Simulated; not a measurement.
# Be5Au: element swaps in one structure, part 2 of 4

Aim: put other elements on the sites of Be5Au (Be → Ca), relax each crystal within the symmetry of the start, and see how size, gap and stability follow.

DFT PBE, scalar-relativistic, plane waves, PAW.

**6. Rough relaxation on the coarse mesh (Ca5Au)**

input.yaml

```yaml
crystal:
  lattice:
    - [0.0, 4.2778047142, 4.2778047142]
    - [4.2778047142, 0.0, 4.2778047142]
    - [4.2778047142, 4.2778047142, 0.0]
  atoms:
    - { symbol: Ca, position: [0.3753404988, 0.8739785036, 0.3753404988] }
    - { symbol: Ca, position: [0.3753404988, 0.3753404988, 0.8739785036] }
    - { symbol: Ca, position: [0.3753404988, 0.3753404988, 0.3753404988] }
    - { symbol: Ca, position: [0.8739785036, 0.3753404988, 0.3753404988] }
    - { symbol: Ca, position: [0.75, 0.75, 0.75] }
    - { symbol: Au, position: [0.0, 0.0, 0.0] }
basis:
  ecutwfc: 420
kpoints:
  mp_grid: { grid: [4, 4, 4] }
hamiltonian:
  xc: pbe
scf:
  occupations: { method: gaussian, width: 0.1 }
output:
  forces: true
  stress: true
  eigenvalues: true
relax:
  adjacent_minimum: "off"
  f_tol: 0.05
  max_steps: 60
  cell: { stress_tol: 0.5 }
```

On the command line:

```bash
$ dft run input.yaml --threads 1 --pin off --max-ram 2560MiB --backend cpu --events-out ev --progress --plain --runs-dir out
```

Standard output:

```text
Warning: RAYON_NUM_THREADS=1 ignored (pool sized by the plan → 1); use --threads N
Engine: dft, aarch64-unknown-linux-gnu
Pseudopotentials: kind: paw
Pseudopotential: Ca, paw, valence charge 10, recommended cutoff 420 eV (normal), Ca.paw
Pseudopotential: Au, paw, valence charge 19, recommended cutoff 420 eV (normal), Au.paw
Functional definition: PBE
  parameter kappa = 0.804
  parameter beta = 0.06672455060314922
  exchange = pbe_x(kappa = kappa, mu = beta*pi^2/3)
  correlation = pbe_c(beta = beta)
Crystal: 6 atoms, lattice volume = 156.564 Å³
Basis set: ecut = 420 eV, 3119 PW (Γ), exchange–correlation on 90×90×90 points (8 copies of the dense FFT grid, shifted against one another)
Bands: 42, of which v1, the nominal top of the filled ones, is band 35 counted from 1 (34 counted from 0)
Symmetry: 24 space group operations
Space group: F-43m (ITA 216), of the structure as read, at distance tolerance 5.4e-5 Å
k-points: 8 of 64 (time reversal used)
Non-local potential: Ca, projectors of the file, l = 0: 3, l = 1: 2, l = 2: 2
Non-local potential: Au, projectors of the file, l = 0: 3, l = 1: 2, l = 2: 2, l = 3: 1
PAW form: soft (Blöchl's): semilocal exchange-correlation on the pseudo side does not see the compensation charge
PAW one-centre angular grid: Ca, 110 points (default); XC on 64 Gauss nodes
PAW one-centre angular grid: Au, 590 points (default); XC on 64 Gauss nodes
Initial density: superposition of atomic densities (neutral atoms: chi_scale 0, normalization atom), corrected by the library's trained network
Initial wavefunctions: pseudopotential atomic-orbital guess
Functional: x = pbe(κ = 0.804, μ = 0.2195149727645171), c = pbe(β = 0.06672455060314922)
SCF iter   1: F=—  HF=-22230.408342 eV  |F-HF|=—  |Δ(HF+E_count)|=         —  Δρ=3.98e-3  dr2=6.97e-2  ethr=1.77e-3  ⟨swp⟩=9.8  Hψ=1576  notcnv=0
preconditioner: auto → Resta (q_TF=auto, 2.380 Å⁻¹)  ε∞=14.7  [insulator: Δε(μ)=0.175 eV  Ē_g=3.680 eV  σ=0.100 eV  W_gap=0.67  n_scr=26 (ndim 8)  ℏωp=13.6 eV  f_vac=0.000  D(μ)=4.12/eV (n_scr^D=26)  ε∞_Penn≈14.7]
SCF iter   2: F=—  HF=-22230.400498 eV  |F-HF|=—  |Δ(HF+E_count)|=   7.84e-3  Δρ=1.94e-3  dr2=1.13e-2  ethr=1.01e-4  ⟨swp⟩=1.5  Hψ=407  notcnv=0
SCF iter   3: F=—  HF=-22230.399297 eV  |F-HF|=—  |Δ(HF+E_count)|=   1.20e-3  Δρ=7.19e-4  dr2=1.24e-3  ethr=1.64e-5  ⟨swp⟩=2.0  Hψ=406  notcnv=0
SCF iter   4: F=—  HF=-22230.399308 eV  |F-HF|=—  |Δ(HF+E_count)|=   1.07e-5  Δρ=2.74e-4  dr2=1.61e-4  ethr=1.80e-6  ⟨swp⟩=2.0  Hψ=410  notcnv=0
SCF iter   5: F=—  HF=-22230.399310 eV  |F-HF|=—  |Δ(HF+E_count)|=   2.51e-6  Δρ=5.88e-5  dr2=1.21e-5  ethr=2.33e-7  ⟨swp⟩=2.0  Hψ=394  notcnv=0
SCF iter   6: F=—  HF=-22230.399451 eV  |F-HF|=—  |Δ(HF+E_count)|=   1.41e-4  Δρ=1.21e-5  dr2=3.80e-7  ethr=1.75e-8  ⟨swp⟩=2.0  Hψ=415  notcnv=0
SCF iter   7: F=-22230.399451 eV  HF=-22230.399451 eV  |F-HF|=1.64e-9  |Δ(HF+E_count)|=   3.75e-8  Δρ=3.24e-6  dr2=2.06e-8  ethr=1.45e-10  ⟨swp⟩=9.9  Hψ=1498  notcnv=0
SCF 1 converged in 7 iterations: F = -22230.399451 eV  dr2 = 2.06e-8
relax step   1: F+E_penalty+E_count = -22230.39945114 eV  Δ(F+E_penalty+E_count) = +0.000e0 eV  max|allowed force component| = 3.517e-1 eV/Å  Δτ_max = 0.0000 Å  P = +10.278 GPa  Ω = 156.564 Å³  (7 SCF iters, dr2 threshold 1.00e-7 eV, accepted)
Crystal: 6 atoms, lattice volume = 180.599 Å³
Basis set: ecut = 420 eV, 3527 PW (Γ), exchange–correlation on 90×90×90 points (8 copies of the dense FFT grid, shifted against one another)
Initial density: handed on by an earlier stage of this run
Initial wavefunctions: those handed on with the density
SCF iter   1: F=—  HF=-22232.329345 eV  |F-HF|=—  |Δ(HF+E_count)|=         —  Δρ=2.35e-2  dr2=3.66e0  ethr=3.10e-3  ⟨swp⟩=8.0  Hψ=1500  notcnv=0
preconditioner: auto → Resta (q_TF=auto, 2.324 Å⁻¹)  ε∞=9.4  [insulator: Δε(μ)=0.099 eV  Ē_g=4.362 eV  σ=0.100 eV  W_gap=0.51  n_scr=50 (ndim 8)  ℏωp=12.7 eV  f_vac=0.000  D(μ)=5.03/eV (n_scr^D=26)  ε∞_Penn≈9.4]
SCF iter   2: F=—  HF=-22231.584099 eV  |F-HF|=—  |Δ(HF+E_count)|=   7.45e-1  Δρ=8.19e-3  dr2=3.63e-1  ethr=3.10e-3  ⟨swp⟩=2.0  Hψ=530  notcnv=0  defer=9
SCF iter   3: F=—  HF=-22231.501308 eV  |F-HF|=—  |Δ(HF+E_count)|=   8.28e-2  Δρ=2.99e-3  dr2=3.04e-2  ethr=5.26e-4  ⟨swp⟩=2.1  Hψ=449  notcnv=0  defer=7
SCF iter   4: F=—  HF=-22231.495797 eV  |F-HF|=—  |Δ(HF+E_count)|=   5.51e-3  Δρ=7.36e-4  dr2=1.22e-3  ethr=4.40e-5  ⟨swp⟩=2.0  Hψ=607  notcnv=0  defer=7
SCF iter   5: F=—  HF=-22231.495898 eV  |F-HF|=—  |Δ(HF+E_count)|=   1.01e-4  Δρ=2.04e-4  dr2=1.39e-4  ethr=1.77e-6  ⟨swp⟩=2.0  Hψ=413  notcnv=0  defer=7
SCF iter   6: F=—  HF=-22231.496055 eV  |F-HF|=—  |Δ(HF+E_count)|=   1.57e-4  Δρ=4.84e-5  dr2=1.12e-5  ethr=2.01e-7  ⟨swp⟩=2.0  Hψ=424  notcnv=0  defer=8
SCF iter   7: F=—  HF=-22231.496054 eV  |F-HF|=—  |Δ(HF+E_count)|=   1.86e-6  Δρ=1.26e-5  dr2=8.25e-7  ethr=1.62e-8  ⟨swp⟩=2.8  Hψ=537  notcnv=0  defer=8
SCF iter   8: F=-22231.496053 eV  HF=-22231.496053 eV  |F-HF|=2.33e-8  |Δ(HF+E_count)|=   1.24e-7  Δρ=3.73e-6  dr2=3.72e-8  ethr=8.70e-10  ⟨swp⟩=10.0  Hψ=1402  notcnv=0
SCF 2 converged in 8 iterations: F = -22231.496053 eV  dr2 = 3.72e-8
relax step   2: F+E_penalty+E_count = -22231.49605343 eV  Δ(F+E_penalty+E_count) = -1.097e0 eV  max|allowed force component| = 3.425e-1 eV/Å  Δτ_max = 0.0535 Å  P = +4.959 GPa  Ω = 180.599 Å³  energy of the carried Pulay correction = -1.674e-3 eV  (8 SCF iters, dr2 threshold 6.00e-7 eV, accepted)
Crystal: 6 atoms, lattice volume = 206.947 Å³
Basis set: ecut = 420 eV, 4015 PW (Γ), exchange–correlation on 90×90×90 points (8 copies of the dense FFT grid, shifted against one another)
SCF iter   1: F=—  HF=-22232.711389 eV  |F-HF|=—  |Δ(HF+E_count)|=         —  Δρ=1.96e-2  dr2=2.82e0  ethr=3.10e-3  ⟨swp⟩=8.1  Hψ=1559  notcnv=0
preconditioner: auto → Kerker (q_TF=auto, 2.272 Å⁻¹)  [metal: Δε(μ)=0.056 eV  Ē_g=4.081 eV  σ=0.100 eV  W_gap=0.30  n_scr=50 (ndim 8)  ℏωp=11.8 eV  f_vac=0.000  D(μ)=7.46/eV (n_scr^D=58)]
SCF iter   2: F=—  HF=-22232.193242 eV  |F-HF|=—  |Δ(HF+E_count)|=   5.18e-1  Δρ=8.06e-3  dr2=5.61e-1  ethr=3.10e-3  ⟨swp⟩=2.0  Hψ=529  notcnv=0  defer=5
SCF iter   3: F=—  HF=-22232.073253 eV  |F-HF|=—  |Δ(HF+E_count)|=   1.20e-1  Δρ=2.85e-3  dr2=4.19e-2  ethr=8.13e-4  ⟨swp⟩=2.2  Hψ=470  notcnv=0  defer=7
SCF iter   4: F=—  HF=-22232.063962 eV  |F-HF|=—  |Δ(HF+E_count)|=   9.29e-3  Δρ=6.78e-4  dr2=1.57e-3  ethr=6.07e-5  ⟨swp⟩=2.0  Hψ=661  notcnv=0  defer=7
SCF iter   5: F=—  HF=-22232.063902 eV  |F-HF|=—  |Δ(HF+E_count)|=   6.03e-5  Δρ=1.73e-4  dr2=9.62e-5  ethr=2.28e-6  ⟨swp⟩=2.0  Hψ=418  notcnv=0  defer=7
SCF iter   6: F=—  HF=-22232.064066 eV  |F-HF|=—  |Δ(HF+E_count)|=   1.65e-4  Δρ=4.31e-5  dr2=7.31e-6  ethr=1.39e-7  ⟨swp⟩=2.0  Hψ=405  notcnv=0  defer=7
SCF iter   7: F=-22232.064066 eV  HF=-22232.064067 eV  |F-HF|=3.72e-7  |Δ(HF+E_count)|=   1.01e-7  Δρ=1.23e-5  dr2=5.88e-7  ethr=8.70e-10  ⟨swp⟩=10.6  Hψ=1718  notcnv=0
SCF 3 converged in 7 iterations: F = -22232.064066 eV  dr2 = 5.88e-7
relax step   3: F+E_penalty+E_count = -22232.06406621 eV  Δ(F+E_penalty+E_count) = -5.680e-1 eV  max|allowed force component| = 3.839e-2 eV/Å  Δτ_max = 0.0437 Å  P = +1.710 GPa  Ω = 206.947 Å³  energy of the carried Pulay correction = -3.257e-3 eV  (7 SCF iters, dr2 threshold 6.00e-7 eV, accepted)
Crystal: 6 atoms, lattice volume = 236.541 Å³
Basis set: ecut = 420 eV, 4645 PW (Γ), exchange–correlation on 90×90×90 points (8 copies of the dense FFT grid, shifted against one another)
SCF iter   1: F=—  HF=-22232.701012 eV  |F-HF|=—  |Δ(HF+E_count)|=         —  Δρ=1.60e-2  dr2=2.40e0  ethr=3.10e-3  ⟨swp⟩=8.0  Hψ=1490  notcnv=0
preconditioner: auto → Kerker (q_TF=auto, 2.222 Å⁻¹)  [metal: Δε(μ)=0.034 eV  Ē_g=3.872 eV  σ=0.100 eV  W_gap=0.19  n_scr=58 (ndim 8)  ℏωp=11.1 eV  f_vac=0.000  D(μ)=8.52/eV (n_scr^D=58)]
SCF iter   2: F=—  HF=-22232.270416 eV  |F-HF|=—  |Δ(HF+E_count)|=   4.31e-1  Δρ=6.87e-3  dr2=5.35e-1  ethr=3.10e-3  ⟨swp⟩=2.0  Hψ=495  notcnv=0  defer=3
SCF iter   3: F=—  HF=-22232.156034 eV  |F-HF|=—  |Δ(HF+E_count)|=   1.14e-1  Δρ=2.37e-3  dr2=4.04e-2  ethr=7.76e-4  ⟨swp⟩=2.0  Hψ=464  notcnv=0  defer=7
SCF iter   4: F=—  HF=-22232.146510 eV  |F-HF|=—  |Δ(HF+E_count)|=   9.52e-3  Δρ=6.06e-4  dr2=1.89e-3  ethr=5.86e-5  ⟨swp⟩=2.0  Hψ=468  notcnv=0  defer=6
SCF iter   5: F=—  HF=-22232.146418 eV  |F-HF|=—  |Δ(HF+E_count)|=   9.20e-5  Δρ=1.77e-4  dr2=1.24e-4  ethr=2.74e-6  ⟨swp⟩=2.0  Hψ=424  notcnv=0  defer=6
SCF iter   6: F=—  HF=-22232.146602 eV  |F-HF|=—  |Δ(HF+E_count)|=   1.83e-4  Δρ=3.62e-5  dr2=4.35e-6  ethr=1.80e-7  ⟨swp⟩=2.0  Hψ=536  notcnv=0  defer=6
SCF iter   7: F=-22232.146603 eV  HF=-22232.146603 eV  |F-HF|=5.06e-8  |Δ(HF+E_count)|=   1.27e-6  Δρ=1.04e-5  dr2=3.25e-7  ethr=8.70e-10  ⟨swp⟩=10.5  Hψ=1713  notcnv=0
SCF 4 converged in 7 iterations: F = -22232.146603 eV  dr2 = 3.25e-7
relax step   4: F+E_penalty+E_count = -22232.14660282 eV  Δ(F+E_penalty+E_count) = -8.254e-2 eV  max|allowed force component| = 4.256e-2 eV/Å  Δτ_max = 0.0036 Å  P = -0.741 GPa  Ω = 236.541 Å³  energy of the carried Pulay correction = -4.787e-3 eV  (7 SCF iters, dr2 threshold 6.00e-7 eV, accepted)
Crystal: 6 atoms, lattice volume = 226.793 Å³
Basis set: ecut = 420 eV, 4477 PW (Γ), exchange–correlation on 90×90×90 points (8 copies of the dense FFT grid, shifted against one another)
iter 1 solved again at ethr=3.93e-4 eV; its pass at ethr=3.10e-3 eV (dr2=2.71e-1 eV) is discarded
SCF iter   1: F=—  HF=-22232.222548 eV  |F-HF|=—  |Δ(HF+E_count)|=         —  Δρ=5.76e-3  dr2=2.75e-1  ethr=3.93e-4  ⟨swp⟩=1.0  Hψ=1597  notcnv=0
preconditioner: auto → Kerker (q_TF=auto, 2.237 Å⁻¹)  [metal: Δε(μ)=0.097 eV  Ē_g=2.879 eV  σ=0.100 eV  W_gap=0.48  n_scr=50 (ndim 8)  ℏωp=11.3 eV  f_vac=0.000  D(μ)=5.93/eV (n_scr^D=50)]
SCF iter   2: F=—  HF=-22232.177423 eV  |F-HF|=—  |Δ(HF+E_count)|=   4.51e-2  Δρ=2.07e-3  dr2=3.91e-2  ethr=3.93e-4  ⟨swp⟩=2.0  Hψ=388  notcnv=0
SCF iter   3: F=—  HF=-22232.170484 eV  |F-HF|=—  |Δ(HF+E_count)|=   6.94e-3  Δρ=8.94e-4  dr2=7.04e-3  ethr=5.67e-5  ⟨swp⟩=2.0  Hψ=432  notcnv=0
SCF iter   4: F=—  HF=-22232.168930 eV  |F-HF|=—  |Δ(HF+E_count)|=   1.55e-3  Δρ=2.19e-4  dr2=1.87e-4  ethr=1.02e-5  ⟨swp⟩=2.0  Hψ=423  notcnv=0  defer=1
SCF iter   5: F=—  HF=-22232.169099 eV  |F-HF|=—  |Δ(HF+E_count)|=   1.69e-4  Δρ=6.21e-5  dr2=1.34e-5  ethr=2.72e-7  ⟨swp⟩=2.0  Hψ=536  notcnv=0  defer=1
SCF iter   6: F=—  HF=-22232.169101 eV  |F-HF|=—  |Δ(HF+E_count)|=   2.13e-6  Δρ=1.45e-5  dr2=7.02e-7  ethr=1.94e-8  ⟨swp⟩=2.0  Hψ=447  notcnv=0  defer=1
SCF iter   7: F=-22232.169101 eV  HF=-22232.169101 eV  |F-HF|=3.71e-8  |Δ(HF+E_count)|=   7.15e-8  Δρ=4.93e-6  dr2=7.54e-8  ethr=8.70e-10  ⟨swp⟩=8.8  Hψ=1551  notcnv=0
SCF 5 converged in 7 iterations: F = -22232.169101 eV  dr2 = 7.54e-8
relax step   5: F+E_penalty+E_count = -22232.16910110 eV  Δ(F+E_penalty+E_count) = -2.250e-2 eV  max|allowed force component| = 5.892e-3 eV/Å  Δτ_max = 0.0031 Å  P = +0.041 GPa  Ω = 226.793 Å³  energy of the carried Pulay correction = -4.308e-3 eV  (7 SCF iters, dr2 threshold 6.00e-7 eV, accepted)
Basis set: ecut = 420 eV, 4477 PW (Γ), exchange–correlation on 96×96×96 points (8 copies of the dense FFT grid, shifted against one another)
Initial wavefunctions: pseudopotential atomic-orbital guess (no wavefunctions were taken with the density)
iter 1 solved again at ethr=3.16e-6 eV; its pass at ethr=3.10e-3 eV (dr2=2.18e-3 eV) is discarded
SCF iter   1: F=—  HF=-22232.149516 eV  |F-HF|=—  |Δ(HF+E_count)|=         —  Δρ=1.96e-3  dr2=6.60e-4  ethr=3.16e-6  ⟨swp⟩=3.1  Hψ=2412  notcnv=0
preconditioner: auto → Kerker (q_TF=auto, 2.237 Å⁻¹)  [metal: Δε(μ)=0.089 eV  Ē_g=3.110 eV  σ=0.100 eV  W_gap=0.45  n_scr=50 (ndim 8)  ℏωp=11.3 eV  f_vac=0.000  D(μ)=6.54/eV (n_scr^D=58)]
SCF iter   2: F=—  HF=-22232.190926 eV  |F-HF|=—  |Δ(HF+E_count)|=   4.14e-2  Δρ=9.81e-4  dr2=1.03e-4  ethr=9.57e-7  ⟨swp⟩=2.0  Hψ=618  notcnv=0
SCF iter   3: F=—  HF=-22232.202623 eV  |F-HF|=—  |Δ(HF+E_count)|=   1.17e-2  Δρ=4.02e-4  dr2=3.08e-5  ethr=1.49e-7  ⟨swp⟩=2.0  Hψ=419  notcnv=0
SCF iter   4: F=—  HF=-22232.204562 eV  |F-HF|=—  |Δ(HF+E_count)|=   1.94e-3  Δρ=1.51e-4  dr2=6.94e-6  ethr=4.47e-8  ⟨swp⟩=2.1  Hψ=584  notcnv=0
SCF iter   5: F=—  HF=-22232.204872 eV  |F-HF|=—  |Δ(HF+E_count)|=   3.10e-4  Δρ=3.17e-5  dr2=5.74e-7  ethr=1.01e-8  ⟨swp⟩=2.0  Hψ=382  notcnv=0
SCF iter   6: F=—  HF=-22232.204695 eV  |F-HF|=—  |Δ(HF+E_count)|=   1.77e-4  Δρ=4.08e-6  dr2=3.72e-8  ethr=8.32e-10  ⟨swp⟩=2.0  Hψ=417  notcnv=0
SCF iter   7: F=-22232.204696 eV  HF=-22232.204696 eV  |F-HF|=1.02e-10  |Δ(HF+E_count)|=   1.37e-7  Δρ=5.29e-7  dr2=1.41e-9  ethr=8.70e-12  ⟨swp⟩=4.9  Hψ=1050  notcnv=0
SCF 6 converged in 7 iterations: F = -22232.204696 eV  dr2 = 1.41e-9
relax step   6: F+E_penalty+E_count = -22232.20469554 eV  Δ(F+E_penalty+E_count) = -3.559e-2 eV  max|allowed force component| = 5.694e-3 eV/Å  Δτ_max = 0.0000 Å  P = +0.374 GPa  Ω = 226.793 Å³  stress off target by 3.74e-1 GPa  SCF on the basis re-selected at this cell (its energy is not comparable with the rows above)  (7 SCF iters)
basis re-selected at this cell: Δ(F+E_penalty+E_count) = -3.559e-2 eV, ΔP = +0.332 GPa vs the last step (what re-selecting the basis moved, of the pressure what is left beyond the Pulay correction that the steps carried, after the strain that the cell walked since its last selection, with what the two solves' SCF thresholds leave and, on support functions, any second-order correction that the steps lacked; it is no measure of the basis error at this ecutwfc). The dense FFT grid was sized anew with the basis: this SCF ran on 48×48×48 points, the steps before it on 45×45×45, so part of this shift can come from that change (see relax.cell in the input reference). This SCF's stress stands 3.74e-1 GPa from its target on what of the cell is left free (relax.cell.stress_tol is 5.00e-1 GPa) and its largest allowed force component is 5.69e-3 eV/Å (relax.f_tol is 5.00e-2 eV/Å): within both
SCF converged after 7 iterations
Free energy (F): -22232.204696 eV
Harris-Foulkes:  -22232.204696 eV  (|F-HF|=1.02e-10)
Internal energy: -22232.171774 eV  (E = F + TS)
E sigma→0 (E₀):  -22232.188235 eV
Entropy (-TS):   -0.032922 eV (-5.487 meV/atom)
Fermi energy:    6.052231 eV
--- Per-component energies (eV) ---
  E_band       = -1285.054891
  E_kinetic    = 1986.345338
  E_local      = -7312.665985  (includes V_loc(G=0)·N_el)
  E_nonlocal   = 393.751912
  E_hartree    = 2727.599979
  E_xc         = -907.662489
  E_vxc        = -1122.166399  (∫ρ·V_xc dr)
  E_paw        = -13998.622670  (= ΣΔE_a)
  E_vpaw       = -685.522138  (= ΣTr[D̂ρ^β])
  E_aug_tail   = 0.001389  (compensation charges beyond the density's cutoff)
  E_ewald      = -5120.919246
  E_smearing   = -0.032922  (= −TS)
  E_closure    = -0.000000  (closes the sum)
  Σ components = -22232.204696   (vs F -22232.204696, Δ=0.00e0)
--- Forces (eV/Å), atoms counted from 1 ---
  atom   1  Ca    -0.00569399     0.00569399    -0.00569399
  atom   2  Ca    -0.00569399    -0.00569399     0.00569399
  atom   3  Ca     0.00569399     0.00569399     0.00569399
  atom   4  Ca     0.00569399    -0.00569399    -0.00569399
  atom   5  Ca    -0.00000000    -0.00000000    -0.00000000
  atom   6  Au     0.00000000     0.00000000     0.00000000
  max |Σ_I F_I| component: 5.26e-17 eV/Å
--- Stress (GPa, compression-positive) ---
        0.373690       0.000000       0.000000
        0.000000       0.373690       0.000000
        0.000000       0.000000       0.373690
  P = ⅓ Tr σ = 0.3737 GPa (3.737 kbar)
--- Band table (eV; the first three rows and the last of 8) ---
  k-point 0: bands = ["-98.5272", "-49.9618", "-49.9618", "-49.9618", "-36.3010", "-35.8615", "-35.8113", "-35.8113", "-35.8113", "-17.2750", "-17.2750", "-17.2750", "-17.1184", "-16.9538", "-16.9538", "-16.9538", "-16.9087", "-16.9087", "-16.7637", "-16.7637", "-16.7637", "-16.6778", "-16.6778", "-16.6778", "1.5454", "2.9469", "2.9469", "2.9469", "2.9755", "2.9755", "4.5299", "5.8492", "5.8492", "5.8492", "6.1047", "6.1047", "6.1047", "6.2231", "6.8417", "6.8417", "6.8417", "7.2439"]
  k-point 1: bands = ["-98.5272", "-49.9618", "-49.9618", "-49.9618", "-36.3010", "-35.8563", "-35.8166", "-35.8113", "-35.8113", "-17.2752", "-17.2752", "-17.2742", "-17.0820", "-16.9404", "-16.9401", "-16.9401", "-16.8961", "-16.8961", "-16.7847", "-16.7847", "-16.7637", "-16.7323", "-16.6839", "-16.6839", "1.8739", "2.9302", "2.9462", "2.9462", "2.9764", "2.9764", "4.1078", "5.2297", "5.8182", "5.8479", "5.8479", "6.1396", "6.1396", "6.6167", "6.8837", "6.8837", "7.2426", "7.3727"]
  k-point 2: bands = ["-98.5272", "-49.9618", "-49.9618", "-49.9618", "-36.3010", "-35.8491", "-35.8239", "-35.8113", "-35.8113", "-17.2753", "-17.2753", "-17.2733", "-17.0448", "-16.9312", "-16.9312", "-16.8811", "-16.8515", "-16.8515", "-16.8343", "-16.8343", "-16.8333", "-16.7637", "-16.6886", "-16.6886", "2.5266", "2.9393", "2.9393", "2.9841", "2.9841", "2.9886", "3.1210", "5.1070", "5.8253", "5.8253", "5.9572", "6.1816", "6.1816", "6.3210", "6.9856", "6.9856", "7.4810", "7.5270"]
  k-point 7: bands = ["-98.5272", "-49.9618", "-49.9618", "-49.9618", "-36.3010", "-35.8375", "-35.8355", "-35.8113", "-35.8113", "-17.2750", "-17.2747", "-17.2734", "-16.9621", "-16.9567", "-16.9098", "-16.9089", "-16.8540", "-16.8493", "-16.8471", "-16.8440", "-16.7918", "-16.7908", "-16.7120", "-16.7119", "2.8772", "2.9130", "2.9133", "2.9226", "2.9853", "3.0031", "4.0307", "4.0697", "4.1926", "6.0747", "6.2553", "6.2681", "6.4450", "6.7581", "7.1825", "7.2670", "7.2927", "7.4508"]
--- Relaxed structure (5 steps of the walk, 5 accepted, 1 SCFs on fresh bases) ---
  F+E_penalty+E_count = -22232.20469554 eV   max|allowed force component| = 5.694e-3 eV/Å   (the final SCF, on the basis selected at the relaxed cell)
  cell:  # Å, volume = 226.7926 Å³
    - [1.2081656454345334e-33, 4.840233307488809, 4.840233307488809]
    - [4.840233307488809, 2.8253445897132343e-33, 4.840233307488809]
    - [4.840233307488809, 4.840233307488809, 1.4909952826135689e-33]
  atoms:
    - { symbol: Ca, position: [0.37464596411269596, 0.876062107661912, 0.374645964112696] }
    - { symbol: Ca, position: [0.37464596411269596, 0.37464596411269596, 0.876062107661912] }
    - { symbol: Ca, position: [0.37464596411269596, 0.37464596411269596, 0.37464596411269596] }
    - { symbol: Ca, position: [0.876062107661912, 0.37464596411269596, 0.374645964112696] }
    - { symbol: Ca, position: [0.75, 0.75, 0.75] }
    - { symbol: Au, position: [-6.167241056198552e-19, 4.899999743281042e-19, 5.913792793615041e-20] }
```

It took 28 s on 1 thread of Arm Neoverse V2, shared host; peak memory 0.42 GiB.

Relaxation path:

```
step  energy from step 1 (eV/cell)  largest force component (eV/Å)  pressure (GPa)  volume (Å³)
   1                        0.0000                          0.3517           10.28       156.56
   2                       -1.0966                          0.3425            4.96       180.60
   3                       -1.6646                          0.0384            1.71       206.95
   4                       -1.7472                          0.0426           -0.74       236.54
   5                       -1.7696                          0.0059            0.04       226.79
   6                       -1.8052                          0.0057            0.37       226.79
```

Step 1 is the start. Step 6 repeats the geometry before it on a plane-wave basis chosen anew for that cell, so its energy need not be comparable with the rows above.

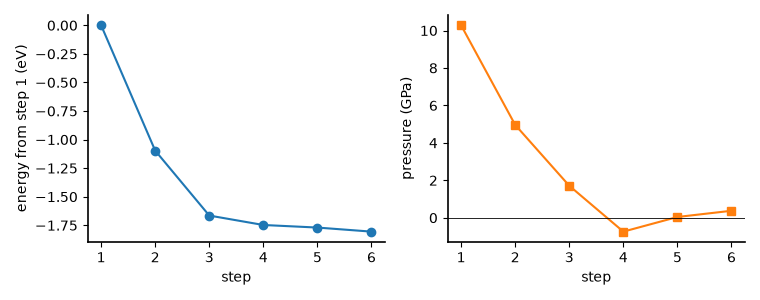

Energy and pressure along the relaxation.

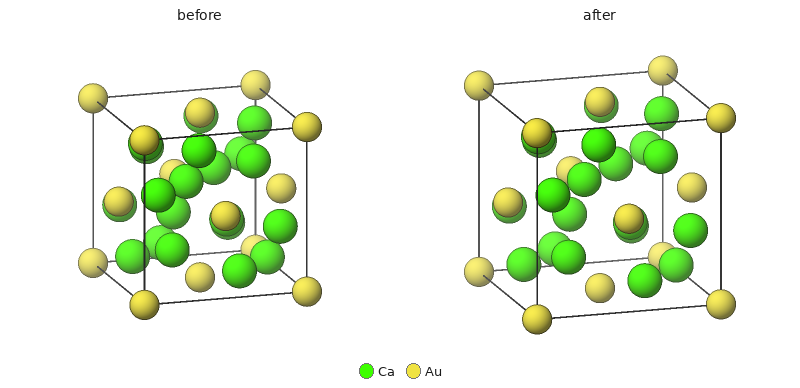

Before and after, at one scale.

Lengths and angles in the start's conventional setting:

|  | before | after | change |
| --- | --- | --- | --- |
| a (Å) | 8.556 | 9.680 | +13.1 % |
| b (Å) | 8.556 | 9.680 | +13.1 % |
| c (Å) | 8.556 | 9.680 | +13.1 % |
| volume (Å³/atom) | 26.09 | 37.80 | +44.9 % |
| shortest distance (Å) | 3.017 | 3.413 | +13.1 % |
| space group (0.01 Å) | F-43m | F-43m | same |

The run keeps the 24 symmetry operations of the start, so it could not have lowered the symmetry.

[end of part 2 of 4]
